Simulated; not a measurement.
# SiF+ (triplet): trial inputs and their diagnosis at distance Si1–F2 = 2.926 Å

4 inputs are run for SiF+ (triplet) as typed; the log has to tell whether the result can be used and what must change.

The runs use an electronic-structure code, Gaussian basis; the settings change from run to run.

29 further runs of the same task are left out: 9 for a known fault of the program, 14 that didn't finish, 6 set aside as unsound or not needed.

## (1) The system

The geometry derives from a PBE0/def2-TZVP stationary point (not a proven minimum). One bond is set to the value named and the two fragments are kept rigid.

2 atoms, charge 1, spin multiplicity 3.

Atoms are counted from 1 here; the program's logs count them from 0.

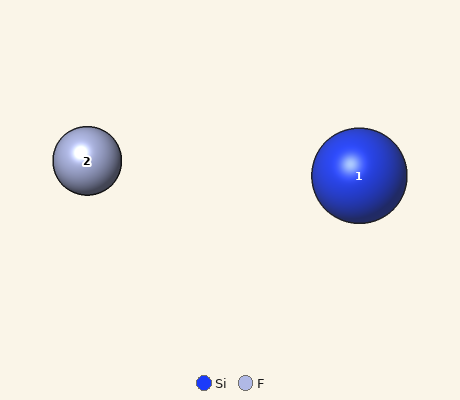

The geometry (silicon blue, fluorine light blue); atoms are numbered from 1 in the order of the file.

## (2) Try 1

File in.yaml:

```yaml
crystal:
  periodic: [false, false, false]
  atoms:
    - {symbol: Si, position_ang: [0.000000, 0.000000, 0.000000]}
    - {symbol: F, position_ang: [0.000000, 0.000000, 2.926000]}
basis:
  gaussian: {orbitals: 6-31G}
total_charge: 1
magnetization: {spin_polarized: false, initial_magnetization: 2}
correlation: {active_space: {window: {electrons: 2, orbitals: 3}, states: [{multiplicity: 3, weights: [1, 1, 1, 1]}]}}
output: {forces: true}
```

Launch:

```bash
$ dft run in.yaml --threads 1 --pin off --events-out ev --progress --plain --max-ram 2393MiB
```

What it wrote:

```text
Functional definition: HF
  name "HF"
  cite "Fock, Z. Phys. 61, 126 (1930) doi:10.1007/BF01340294"
  parent pbe
  exchange = exact_x
  correlation = 0
375 factors; integrals over basis functions are off by at most 2.9e-8 eV
mean field evaluation 1: about -10533.6992 eV, gradient 7.6e1 eV
mean field evaluation 2: about -10533.7120 eV, gradient 7.6e1 eV
mean field evaluation 4: about -10536.8663 eV, gradient 6.5e1 eV
mean field evaluation 8: about -10555.3674 eV, gradient 2.1e0 eV
mean field evaluation 16: about -10555.3822 eV, gradient 2.0e-5 eV
mean field evaluation 32: about -10555.6129 eV, gradient 4.5e-2 eV
mean field evaluation 64: about -10555.2748 eV, gradient 2.4e-1 eV
mean field evaluation 96: about -10555.1607 eV, gradient 6.9e0 eV
mean field evaluation 128: about -10555.6129 eV, gradient 1.2e-2 eV
mean field evaluation 160: about -10555.6002 eV, gradient 4.3e-1 eV
mean field evaluation 192: about -10555.5826 eV, gradient 4.7e-1 eV
mean field evaluation 224: about -10555.3957 eV, gradient 1.2e-3 eV
mean field evaluation 256: about -10547.0945 eV, gradient 1.1e1 eV
mean field evaluation 288: about -10555.5975 eV, gradient 3.5e-1 eV
mean field evaluation 320: about -10555.3822 eV, gradient 3.6e-3 eV
mean field -10555.61291375 eV, -387.9116197290 hartree, gradient 8.0e-6 eV, S^2 2.000000; 24 other end points of the search recorded, 0 dependent functions left out
reference -10555.61291375 eV, -387.9116197290 hartree; 12, 10 occupied and 10, 12 virtual orbitals, 375 factors
Error: 4 states are sought, and the space of determinants holds 3 states of this symmetry and spin
```

Wall time 0.57 s (1 thread of Arm Neoverse V2, shared host).

What is wrong: The run stopped with an error. It says: «4 states are sought, and the space of determinants holds 3 states of this symmetry and spin». Cure: ask for fewer states or enlarge the space.

[end of part 1 of 3]
